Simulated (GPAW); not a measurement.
# How CaF2 (Fluorite) absorbs and reflects light

Aim: the dielectric function of CaF2 (Fluorite), and the optical constants that follow from it.

Calculated with GPAW 26.7.0; DFT, PBE, plane-wave PAW (GPAW data sets), scalar-relativistic, RPA, optical limit.

## 1. The structure

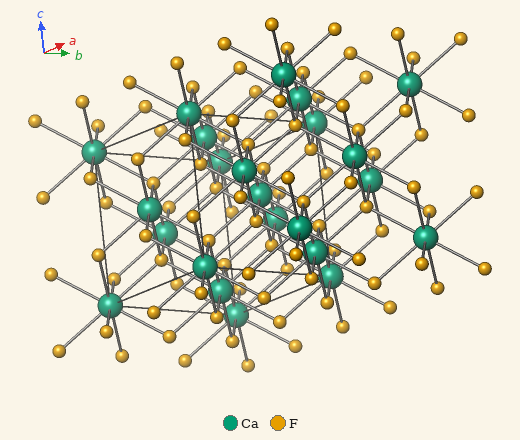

The starting structure, seen from a free direction (calcium teal, fluorine orange). 2×1×1 cells are drawn. This picture shows the conventional cell, with its axes. Some periodic images of atoms are drawn too.

Structure file:

```
Ca F
1.0
     0.00000    2.73100    2.73100
     2.73100    0.00000    2.73100
     2.73100    2.73100    0.00000
Ca F
1 2
Direct
  0.00000 0.00000 0.00000
  0.75000 0.75000 0.75000
  0.25000 0.25000 0.25000
```

## 2. Dielectric function, RPA

Transitions between filled and empty bands, summed over the zone, give the optical response, so mesh, band count and broadening shape it.

The induced potential is part of this response.

Contents of df.py:

```python
from gpaw.response.df import DielectricFunction

df = DielectricFunction('full.gpw', frequencies={'type': 'nonlinear', 'domega0': 0.03, 'omega2': 8},
                        ecut=50,
                        eta=0.15,
                        nbands=33,
                        txt='df.txt')
for direction in ['x']:
    df.get_dielectric_function(xc='RPA', direction=direction, filename=f'df_{direction}.csv')
```

The run is started by

```console
OMP_NUM_THREADS=1 python df.py
```

Numbers of over 12 decimals in the logs are rounded to 6 here.

Log:

```text
Using integrator: PointIntegrator
NonLinearFrequencyDescriptor(from 0.000 to 72.254 eV, 509 points)
Nonperiodic BCs:  [False False False]
Using integrator: PointIntegrator
NonLinearFrequencyDescriptor(from 0.000 to 72.254 eV, 509 points)
Nonperiodic BCs:  [False False False]

Calculating chi0 body with:
    Ground state adapter containing:
    Number of spins: 1
    Number of kpoints: 729
    Number of irreducible kpoints: 35
    Number of completely occupied states: 12
    Number of partially occupied states: 12

    Linear response parametrization:
    q_c: [0.0, 0.0, 0.0]
    Number of frequency points: 509
    Planewave cutoff: 50.0
    Number of bands: 33
    Number of planewaves: 27
    Broadening (eta): 0.15

Integrating chi0 body.

Symmetries of q_c:
    Direct symmetries (Uq -> q): 48
    Indirect symmetries (TUq -> q): 0
In total 48 allowed symmetries.

35 groups of equivalent kpoints. 95.198903% reduction.

Integral kind: spectral function

Calculating chi0 optical extensions with:
    Ground state adapter containing:
    Number of spins: 1
    Number of kpoints: 729
    Number of irreducible kpoints: 35
    Number of completely occupied states: 12
    Number of partially occupied states: 12

    Linear response parametrization:
    Number of frequency points: 509
    Planewave cutoff: 50.0
    Number of bands: 33
    Number of planewaves: 27
    Broadening (eta): 0.15
Integrating chi0 head and wings.

Symmetries of q_c:
    Direct symmetries (Uq -> q): 48
    Indirect symmetries (TUq -> q): 0
In total 48 allowed symmetries.

35 groups of equivalent kpoints. 95.198903% reduction.

Integral kind: spectral function wings
```

It took 4.8 s on 1 thread of Intel Xeon Platinum 8375C at 2.90GHz (Ice Lake), shared host; peak memory 0.22 GiB.

Numbers from this step:

```
electronic dielectric constant ε∞, mean over x, y and z (by symmetry where fewer were run) : 2.176
```

Some rows of df_x.csv (energy; Re and Im without local fields; Re and Im with them):

```text
0.000000, 2.279293, 0.000000, 2.175778, 0.000000
0.429336, 2.280715, 0.000996, 2.177112, 0.000934
0.878195, 2.285271, 0.002057, 2.181386, 0.001930
1.347938, 2.293505, 0.003216, 2.189111, 0.003017
1.840057, 2.306146, 0.004514, 2.200973, 0.004236
2.356191, 2.324190, 0.006011, 2.217913, 0.005645
2.898142, 2.349036, 0.007800, 2.241250, 0.007328
3.467895, 2.382712, 0.010021, 2.272902, 0.009423
4.067647, 2.428282, 0.012917, 2.315768, 0.012156
4.699832, 2.490632, 0.016920, 2.374482, 0.015943
5.367152, 2.578193, 0.022921, 2.457048, 0.021630
6.072622, 2.707321, 0.033093, 2.579040, 0.031303
6.819608, 2.917606, 0.055349, 2.778385, 0.052624
7.611886, 3.328227, 0.192451, 3.169602, 0.187007
8.453705, 3.763179, 0.589394, 3.563153, 0.570025
9.349861, 4.856552, 1.525447, 4.522170, 1.365134
10.305790, 2.538246, 4.102184, 2.617763, 3.937703
11.327680, 0.408816, 2.755603, 0.324396, 2.697250
12.422601, -0.370111, 1.699781, -0.398043, 1.720654
13.598673, 0.567664, 0.415238, 0.463035, 0.416341
```

Sum at mesh points, not converged in k; values under the direct gap are tails of Lorentzian lines. Im ε, E ∥ x against photon energy; read off at these points:

```tsv
photon energy (eV)	Im ε, E ∥ x
0.0	0
1.0	0.00221
2.0	0.00466
3.0	0.00767
4.0	0.0118
5.0	0.0182
6.0	0.0300
7.0	0.0627
8.0	0.474
9.0	0.731
10.0	3.76
10.7	4.31
11.0	3.33
12.0	2.05
13.0	0.744
```

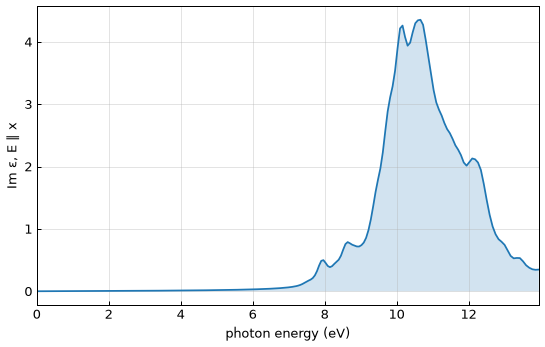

Im ε, E ∥ x against photon energy.

The reflectivity at normal incidence, E ∥ x has structure finer than the step of the table below, so its rows give means over 0.5 eV, whole bins alone (the curve runs from 0 to 14.0 eV). Peaks (eV: height): 10.81: 24.1, 12.50: 26.2.

Sum at mesh points, not converged in k. The reflectivity at normal incidence, E ∥ x by photon energy; means over each step:

```tsv
photon energy (eV)	reflectivity at normal incidence, E ∥ x (%)
0.5	3.69
1.0	3.72
1.5	3.76
2.0	3.81
2.5	3.89
3.0	3.99
3.5	4.11
4.0	4.26
4.5	4.45
5.0	4.68
5.5	4.97
6.0	5.35
6.5	5.85
7.0	6.56
7.5	7.67
8.0	8.50
8.5	9.69
9.0	11.1
9.5	15.4
10.0	19.6
10.5	21.6
11.0	22.6
11.5	19.6
12.0	18.4
12.5	24.4
13.0	15.7
13.5	5.83
```

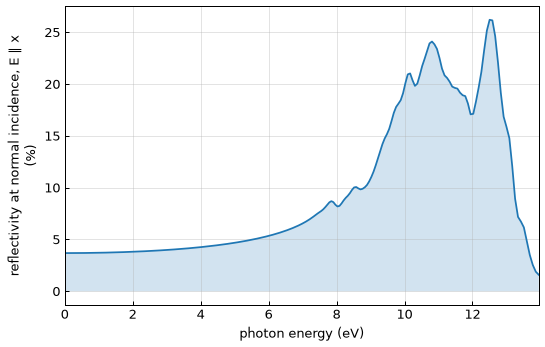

Reflectivity at normal incidence, E ∥ x against photon energy.

The loss function −Im 1/ε at q → 0, E ∥ x has structure finer than the step of the table below, so its rows give means over 1 eV, whole bins alone (the curve runs from 0 to 14.0 eV). Peaks (eV: height): 13.2: 1.59.

Sum at mesh points, not converged in k; values under the direct gap are tails of Lorentzian lines. The loss function −Im 1/ε at q → 0, E ∥ x by energy loss; means over each step:

```tsv
energy loss (eV)	loss function −Im 1/ε at q → 0, E ∥ x
1	4.6e-4
2	9.6e-4
3	0.00153
4	0.00222
5	0.00316
6	0.00462
7	0.00864
8	0.0345
9	0.0557
10	0.130
11	0.290
12	0.475
13	1.20
```

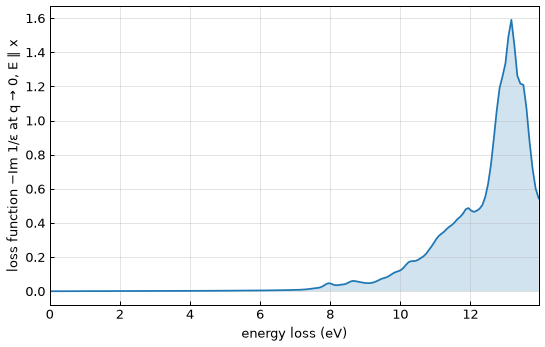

Loss function −Im 1/ε at q → 0, E ∥ x, plotted against energy loss.

Sum at mesh points, not converged in k; values under the direct gap are tails of Lorentzian lines. Table of Im ε, E ∥ x by photon energy; read off at these points:

```tsv
photon energy (eV)	without local fields	with local fields
0.0	0	0
1.0	0.00235	0.00221
2.0	0.00496	0.00466
3.0	0.00817	0.00767
4.0	0.0126	0.0118
5.0	0.0193	0.0182
6.0	0.0318	0.0300
7.0	0.0658	0.0627
8.0	0.482	0.474
9.0	0.773	0.731
10.0	4.12	3.76
10.7	4.33	4.31
11.0	3.31	3.33
12.0	2.14	2.05
13.0	0.739	0.744
```

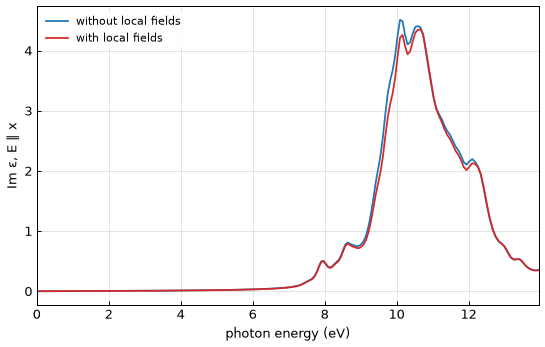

Im ε, E ∥ x against photon energy.

At chosen wavelengths:

```tsv
wavelength (nm)	n	k	R (%)	1/α
1550	1.48	0.001	3.7	208 µm
1064	1.48	0.001	3.7	97 µm
450	1.49	0.002	3.9	16 µm
405	1.50	0.003	4.0	12 µm
308	1.52	0.004	4.3	6.2 µm
248	1.55	0.006	4.7	3.4 µm
193	1.63	0.012	5.8	1.3 µm
```

Below the direct gap, k and the depth come from the tails of the Lorentzian lines, not from transitions.

## 3. Outcome

```json
{"electronic dielectric constant ε∞, mean over x, y and z (by symmetry where fewer were run) (RPA)": "2.18"}
```

In words: At this level (PBE, RPA) CaF2 has ε∞ = 2.18 and n = 1.48 at 1550 nm. Local fields change the static value along x from 2.28 to 2.18 (-5 %). Excitons and phonon-assisted transitions are missing; PBE gaps are as a rule too small, which pulls the onset down and ε∞ up. In this version of GPAW the matrix elements of the optical limit are incomplete, which can lower ε − 1 by up to a tenth where first-row anions or d states rule, and shift it by more in d metals. The sum runs over mesh points 0.22 Å⁻¹ apart with no interpolation, so peaks are partly noise of the mesh and static values carry its error.

[Machine, clock and banner lines and Python warnings are left out of the logs.]

[Logs are printed without paths, hosts, clocks, repeated set-up lines and the standing remarks that a program may print on its own settings, such as how far it seeks lower states.]

[Hosts, paths, dates, database ids (printed as entryN), source tags and the programs' standing remarks are cut or masked in the printed files.]
